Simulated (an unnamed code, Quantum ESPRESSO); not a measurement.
# CsI (Pm-3m): converging a phonon run, part 5 of 5

Wanted: convergence of the phonon frequencies of CsI (Pm-3m).

Quantum ESPRESSO 7.5; DFT PBEsol, scalar-relativistic, plane waves, PseudoDojo norm-conserving pseudopotentials.

So far. Step 23 (Linear response at Γ, ecutrho 840 Ry): The highest optical mode without the LO-TO term lies at 57.8 cm⁻¹, +0.0 from the run before. Step 24 (The series together: ecutrho/ecutwfc): The optical modes lie up to 0.0 cm⁻¹ from the reference run of the series, and 0.00 cm⁻¹ in the run next to it. These are the frequencies of ph.x before the sum rule.

### Step 25. The same in the unnamed code

The same cell goes through another code at the same cutoff. The files are of one family, but the unnamed code's library holds files of its own making for some heavy elements, so those for I may differ. Its k mesh is centred on Γ.

This step: DFT PBEsol, scalar-relativistic, plane waves, norm-conserving pseudopotentials of its library (PseudoDojo's, some remade) (unnamed code).

The input, input.yaml:

```yaml
crystal:
  lattice:
    - [4.5079076312, 0.0, 0.0]
    - [0.0, 4.5079076312, 0.0]
    - [0.0, 0.0, 4.5079076312]
  atoms:
    - { symbol: Cs, position: [0.0, 0.0, 0.0] }
    - { symbol: I, position: [0.5, 0.5, 0.5] }
kpoints:
  mp_grid: { grid: [4, 4, 4] }
hamiltonian:
  xc: pbesol
  pseudopotentials: { kind: nc, accuracy: standard }
scf:
  occupations: { method: fixed }
output:
  eigenvalues: true
basis:
  ecutwfc: 952.399
phonons:
  method: dfpt
  dielectric: true
  rigid_motions: translations
```

On the command line:

```sh
> dft run input.yaml --threads 2 --pin off --max-ram 4096MiB --backend cpu --events-out ev --progress --plain --runs-dir out
```

Numbers of over 12 decimals in the logs are rounded to 6 here.

What it wrote:

```text
Engine: dft, x86_64-unknown-linux-gnu
Pseudopotentials: kind: nc
Pseudopotential: Cs, nc, valence charge 9, recommended cutoff 680.284656 eV (normal), Cs.nc.paw (PseudoDojo's, or run here from an input of PseudoDojo's; its table is named by hamiltonian.pseudopotentials.accuracy)
Pseudopotential: I, nc, valence charge 7, recommended cutoff 952.398519 eV (normal), I.nc.paw (PseudoDojo's, or run here from an input of PseudoDojo's; its table is named by hamiltonian.pseudopotentials.accuracy)
Functional definition: PBEsol
  exchange = pbesol_x
  correlation = pbesol_c
Crystal: 2 atoms, lattice volume = 91.606 Å³
Basis set: ecut = 952.399 eV, 6043 PW (Γ), exchange–correlation on 96×96×96 points (8 copies of the dense FFT grid, shifted against one another)
Bands: 12, of which v1, the nominal top of the filled ones, is band 8 counted from 1 (7 counted from 0)
Symmetry: 48 space group operations
k-points: 18 of 64 (irreducible under 8 space group operations, time reversal used)
Non-local potential: Cs, projectors of the file, l = 0: 2, l = 1: 2, l = 2: 2, l = 3: 2
Non-local potential: I, projectors of the file, l = 0: 2, l = 1: 2, l = 2: 2, l = 3: 2
Initial density: superposition of atomic densities (chi_scale 0.1, normalization cell, long waves kept (reshape's long-wave potential 0.00 eV rms))
Initial wavefunctions: pseudopotential atomic-orbital guess
Functional: x = pbesol(κ = 0.804, μ = 0.123457), c = pbesol(β = 0.046)
SCF iter   1: F=—  HF=-991.843120 eV  |F-HF|=—  |Δ(HF+E_count)|=         —  Δρ=1.89e-2  dr2=8.60e-1  ethr=3.10e-3  ⟨swp⟩=6.6  Hψ=1317  notcnv=0  defer=14
preconditioner: auto → Resta (q_TF=auto, 2.040 Å⁻¹)  ε∞=2.9  [insulator: Δε(μ)=2.965 eV  Ē_g=10.630 eV  n_scr=18 (ndim 8)  ℏωp=14.5 eV  f_vac=0.000  ε∞_Penn≈2.9]
SCF iter   2: F=—  HF=-991.539795 eV  |F-HF|=—  |Δ(HF+E_count)|=   3.03e-1  Δρ=6.98e-3  dr2=1.35e-1  ethr=3.10e-3  ⟨swp⟩=3.6  Hψ=506  notcnv=0  defer=28
SCF iter   3: F=—  HF=-991.486110 eV  |F-HF|=—  |Δ(HF+E_count)|=   5.37e-2  Δρ=1.88e-3  dr2=5.00e-3  ethr=8.43e-4  ⟨swp⟩=3.2  Hψ=414  notcnv=0  defer=30
SCF iter   4: F=—  HF=-991.487418 eV  |F-HF|=—  |Δ(HF+E_count)|=   1.31e-3  Δρ=3.16e-4  dr2=1.37e-4  ethr=3.13e-5  ⟨swp⟩=2.9  Hψ=531  notcnv=0  defer=35
SCF iter   5: F=—  HF=-991.487490 eV  |F-HF|=—  |Δ(HF+E_count)|=   7.20e-5  Δρ=4.24e-5  dr2=2.75e-6  ethr=8.54e-7  ⟨swp⟩=2.0  Hψ=386  notcnv=0  defer=34
SCF iter   6: F=—  HF=-991.487491 eV  |F-HF|=—  |Δ(HF+E_count)|=   1.67e-6  Δρ=6.71e-6  dr2=4.40e-8  ethr=1.72e-8  ⟨swp⟩=2.1  Hψ=359  notcnv=0  defer=30
SCF iter   7: F=—  HF=-991.487480 eV  |F-HF|=—  |Δ(HF+E_count)|=   1.15e-5  Δρ=1.02e-6  dr2=1.25e-9  ethr=2.75e-10  ⟨swp⟩=2.7  Hψ=419  notcnv=0  defer=23
SCF iter   8: F=-991.487480 eV  HF=-991.487480 eV  |F-HF|=2.90e-11  |Δ(HF+E_count)|=  7.98e-10  Δρ=1.26e-7  dr2=2.35e-11  ethr=1.00e-12  ⟨swp⟩=13.9  Hψ=2215  notcnv=0
SCF 1 converged in 8 iterations: F = -991.487480 eV  dr2 = 2.35e-11
DFPT response loops at Γ: preconditioner auto → none (the input reference at scf.mixing.eps_inf says where Resta's filter doesn't serve); β = 0.50; Broyden in place of MSR1
── the response to a field inside a basis, on 6×6×6 k-points: an SCF that follows is theirs, and a resumed run solves both again ──
Bands: 9, of which v1, the nominal top of the filled ones, is band 8 counted from 1 (7 counted from 0)
k-points: 10 of 216
Initial density: handed on by an earlier stage of this run
Initial wavefunctions: pseudopotential atomic-orbital guess (no wavefunctions were taken with the density)
Eigensolver: Dense (10 Hₖ)
SCF iter   1: F=—  HF=-991.488765 eV  |F-HF|=—  |Δ(HF+E_count)|=         —  Δρ=1.01e-4  dr2=1.47e-5  ethr=1.00e-1
preconditioner: auto → Resta (q_TF=auto, 2.040 Å⁻¹)  ε∞=3.1  [insulator: Δε(μ)=4.483 eV  Ē_g=9.949 eV  n_scr=18 (ndim 8)  ℏωp=14.5 eV  f_vac=0.000  ε∞_Penn≈3.1]
SCF iter   2: F=—  HF=-991.488763 eV  |F-HF|=—  |Δ(HF+E_count)|=   2.04e-6  Δρ=4.74e-5  dr2=2.88e-6  ethr=9.20e-8
SCF iter   3: F=-991.488764 eV  HF=-991.488764 eV  |F-HF|=7.41e-8  |Δ(HF+E_count)|=   1.99e-7  Δρ=8.82e-6  dr2=7.07e-8  ethr=1.80e-8
SCF 1 converged in 3 iterations: F = -991.488764 eV  dr2 = 7.07e-8
DFPT response loops at Γ: mixed as the last ones told, above
WARN: field response: ε∞ stands inside a basis, on 6×6×6 points; the force constants stand on the 4×4×4 k-mesh, whose period is 10.98 times the interband length at k = (0.0000, 0.0000, 0.0000), direct gap 3.917 eV, under 14: take them and everything formed from them as unconverged, and compare with a denser kpoints.mp_grid
SCF converged after 8 iterations
Free energy (F): -991.487480 eV
Harris-Foulkes:  -991.487480 eV  (|F-HF|=2.90e-11)
Internal energy: -991.487480 eV  (E = F + TS)
E sigma→0 (E₀):  -991.487480 eV
Fermi energy:    3.361718 eV
--- Per-component energies (eV) ---
  E_band       = -55.109851
  E_kinetic    = 227.268706
  E_local      = -423.367389  (includes V_loc(G=0)·N_el)
  E_nonlocal   = 144.489785
  E_hartree    = 105.462835
  E_xc         = -294.850561
  E_vxc        = -214.426624  (∫ρ·V_xc dr)
  E_ewald      = -750.490857
  E_smearing   = -0.000000  (= −TS)
  E_closure    = 0.000000  (closes the sum)
  Σ components = -991.487480   (vs F -991.487480, Δ=0.00e0)
--- Band table (eV; the first three rows and the last of 18) ---
  k-point 0: bands = [... 4 lower, -3.6226, 3.2818, 3.2818, 3.2818, 7.1987, 7.3929, 7.3929, 11.2113]
  k-point 1: bands = [... 4 lower, -3.5845, 2.3454, 3.1918, 3.1918, 7.7717, 8.3358, 8.7788, 11.0714]
  k-point 2: bands = [... 4 lower, -3.5455, 1.6730, 3.0978, 3.0978, 8.4700, 9.8743, 9.9579, 10.1880]
  k-point 17: bands = [... 4 lower, -3.9092, 1.9357, 1.9357, 1.9357, 10.5506, 10.5506, 10.5506, 11.3700]
--- Phonons (Γ-DFPT): 2 representative perturbations + reference, on 18 of 64 k-points (Σ response iterations 6) ---
  k mesh reduced under 8 symmetry operations, with k and −k counted as one. Each operation leaves every solved perturbation unchanged. A smaller set is not considered because the run solves the response to a homogeneous field
  ASR residual: 1.325e-4 → 0.000e0 eV/Å²; symmetrization residual: 1.745e-5 eV/Å²
  ASR residual per site (eV/Å²): 1.33e-4 3.52e-5
  Γ frequencies (cm⁻¹): 0.00 0.00 0.00 57.77 57.77 57.77
  ε∞ (high-frequency dielectric tensor):
        3.498208    -0.000000     0.000000
       -0.000000     3.498208     0.000000
        0.000000     0.000000     3.498208
  ε⁰ (static dielectric tensor: ions relaxed, cell fixed):
        7.825807    -0.000000    -0.000000
       -0.000000     7.825807    -0.000000
       -0.000000    -0.000000     7.825807
  ε⁰ − ε∞ (ionic part):
        4.327599     0.000000    -0.000000
        0.000000     4.327599    -0.000000
       -0.000000    -0.000000     4.327599
  softest optical mode at Γ: 57.77 cm⁻¹; the repairs (sum rule, projections) moved no ω² at Γ by more than (0.70 cm⁻¹)²
  Born effective charges Z* (e; rows j = field, columns β = displacement):
    site 0:
         1.32121    0.00000    0.00000
         0.00000    1.32121    0.00000
        -0.00000    0.00000    1.32121
    site 1:
        -1.32121   -0.00000    0.00000
        -0.00000   -1.32121    0.00000
         0.00000    0.00000   -1.32121
  Z* charge neutrality: 3.650e-3 e pre-enforcement
  solved inside a basis spanned on kpoints, on 6×6×6 k-points, its susceptibility summed on 8×8×8: ε∞ is read to err by 1.0e-2, Z* by 1.2e-2 e (field_mesh: kpoints solves on kpoints); Z* is corrected for what the basis lacks
  optical modes at Γ without the LO–TO term, one row a degenerate level:
      ω (cm⁻¹)  modes    IR ((D/Å)²/amu)
         57.77      3             1.8611
  optical modes at Γ + LO–TO along q̂ = [1.0000, 0.0000, 0.0000]:
      ω (cm⁻¹)  modes    IR ((D/Å)²/amu)
         57.77      2             1.2407
         86.41      1             0.6204
  optical modes at Γ + LO–TO along q̂ = [0.0000, 1.0000, 0.0000]:
      ω (cm⁻¹)  modes    IR ((D/Å)²/amu)
         57.77      2             1.2407
         86.41      1             0.6204
  optical modes at Γ + LO–TO along q̂ = [0.0000, 0.0000, 1.0000]:
      ω (cm⁻¹)  modes    IR ((D/Å)²/amu)
         57.77      2             1.2407
         86.41      1             0.6204
```

Elapsed: 20 s, on 2 threads of AMD EPYC 9R14 (Zen 4), shared host; peak memory 0.84 GiB; 30 s of CPU time.

This step gave:

* sum-rule residual before enforcement: 1.33e-4 eV/Å²
* miss of the charge sum rule: 0.003650 e
* estimated error of the dielectric tensor: 0.01042
* estimated error of the Born charges: 0.01232 e
* highest optical zone-centre mode (no LO-TO term): 57.77 cm⁻¹
* lowest optical zone-centre mode: 57.77 cm⁻¹
* mean high-frequency dielectric constant: 3.498
* largest Born charge in size (third of the trace): 1.321 e
* mean static dielectric constant: 7.826
* highest mode moved by the LO-TO term: 86.41 cm⁻¹

Transverse modes. Lines of the infrared spectrum (strongest = 100):

```
position (cm⁻¹)  label  IR intensity ((D/Å)²/amu), degenerate modes summed, relative
             58    T1u                                                           100
```

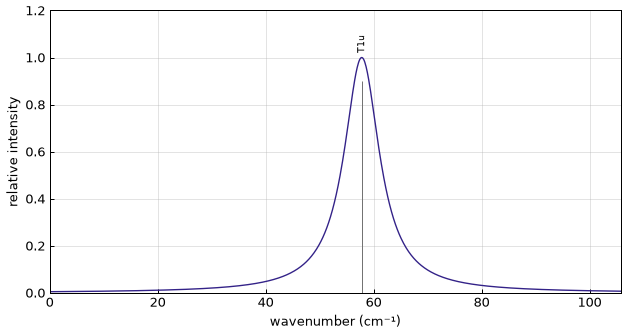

The infrared spectrum, broadened with Lorentzians of width 8 cm⁻¹; bars mark the lines.

The log warns that the force constants on this k mesh are to be taken as unconverged.

### Step 26. The two compared: QE PseudoDojo and the unnamed code, library NC

Worked out from the results:

```yaml
root_mean_square_difference: 0.06 cm⁻¹
largest_difference: 0.06 cm⁻¹
```

Frequencies side by side, by row:

```
q (reciprocal lattice)  mode  QE PseudoDojo (cm⁻¹)  unnamed, library NC (cm⁻¹)
                 0 0 0     1                     0                          0
                 0 0 0     2                     0                          0
                 0 0 0     3                     0                          0
                 0 0 0     4                 57.83                      57.77
                 0 0 0     5                 57.83                      57.77
                 0 0 0     6                 57.83                      57.77
```

The two runs side by side. Further quantities:

```
                                                                               quantity  QE PseudoDojo  unnamed, library NC
                                                                                mean ε∞           3.59               3.498
largest Born charge in size (e; the first before, the second after the charge sum rule)          1.384               1.321
                                                       summed IR intensity ((D/Å)²/amu)          1.954               1.861
```

At the zone centre the largest difference (acoustic modes at Γ apart) is 0.1 % of the highest mode; the largest Born charge differs by 4.8 %.

### Step 27. Results

- space group after relaxation: Pm-3m
- volume per atom: 45.8 Å³
- gap on the k-mesh: 3.84 eV
- highest optical zone-centre mode (no LO-TO term): 57.8 cm⁻¹
- highest mode moved by the LO-TO term (probably not converged in the k mesh): 87.0 cm⁻¹
- mean high-frequency dielectric constant (probably not converged in the k mesh): 3.59
- largest Born charge in size (third of the trace) (probably not converged in the k mesh): 1.38 e
- mean static dielectric constant (probably not converged in the k mesh): 8.12
- imaginary optical modes at the zone centre (no q mesh in this session): none
- shift between the two tightest values of ecutrho/ecutwfc: 0 cm⁻¹
- largest difference from the unnamed code, library NC: 0.06 cm⁻¹

The step to the tightest ecutrho/ecutwfc moves no mode (acoustic ones at Γ apart) by more than 0.05 cm⁻¹, and from ecutrho/ecutwfc 4 on these modes hold within 1 cm⁻¹ of the tightest run. Over the series in ecutrho/ecutwfc the highest listed mode runs from 57.8 to 57.8 cm⁻¹. Over the series in alpha_mix the highest listed mode runs from 57.8 to 57.8 cm⁻¹. At the PBEsol level the optical modes of CsI (Pm-3m) at the zone centre (no LO-TO term) lie at 58 cm⁻¹. Along the directions run, the highest mode that the macroscopic field moves lies at 87 cm⁻¹. Lattice motion raises the mean dielectric constant from 3.590 to 8.124. The Born charges miss their sum rule by 0.060 e, a sign that the k mesh or the cutoff is short for the field response. ε∞, the Born charges and what follows from them are probably not converged in the k mesh. The Lyddane-Sachs-Teller relation holds: (ωLO/ωTO)² is 2.26 and ε₀/ε∞ is 2.26. QE PseudoDojo and the unnamed code, library NC agree to 0.06 cm⁻¹ (0.1 % of the highest mode compared) on all solved modes but the acoustic ones at Γ, without the LO-TO term. These are harmonic frequencies at zero temperature: anharmonic shifts and linewidths and thermal expansion are left out. Spin-orbit coupling is left out, which can matter for the heavy elements here. The unnamed code's log warns that force constants on this k mesh are to be taken as unconverged, an error that the frequencies of both programs share.

[Host names and launcher messages were left out of these logs when they were recorded.]

[Logs are printed without paths, hosts, clocks, repeated set-up lines and the standing remarks that a program may print on its own settings, such as how far it seeks lower states.]

[Hosts, paths, dates, database ids (printed as entryN), source tags and the programs' standing remarks are cut or masked in the printed files.]
